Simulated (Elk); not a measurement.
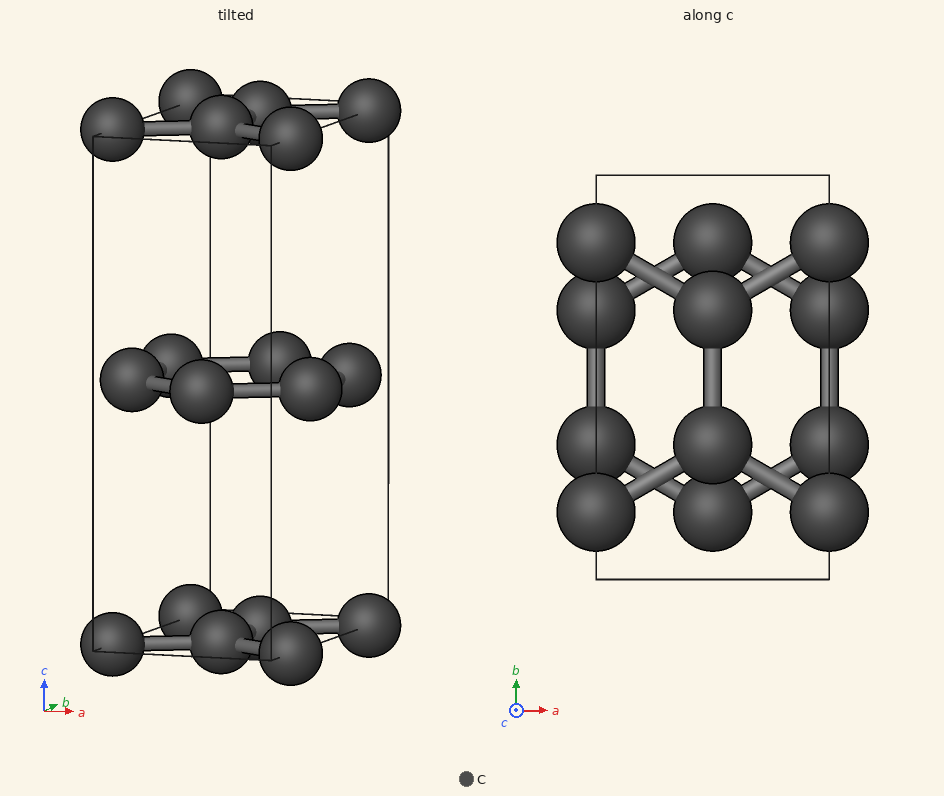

The structure above is drawn in ball-and-stick style and viewed slightly off an axis and along the c axis. The wireframe shows the conventional unit cell. Cell: a = 2.456 Å, b = 4.254 Å, c = 6.696 Å, α = 90.00°, β = 90.00°, γ = 90.00°.

- The element is carbon.
- The atoms follow space group Fmmm (No. 69); the Bravais lattice is face-centred orthorhombic.
- The cell holds eight atoms.
- C bonds to three C in a trigonal planar arrangement at about 1.4 Å.
- The bonds build C layers parallel to (001).

Origin of the cell: a structure as deposited in the Crystallography Open Database. Earlier steps of the study may have refined or changed the cell and positions. It was set up as input for a calculation with Elk.

Timing: the Elk run behind this (2 atoms in its input) was stopped at its time limit after 21 min of wall time on one thread (processor not recorded). Launch command: `OMP_NUM_THREADS=1 elk`.
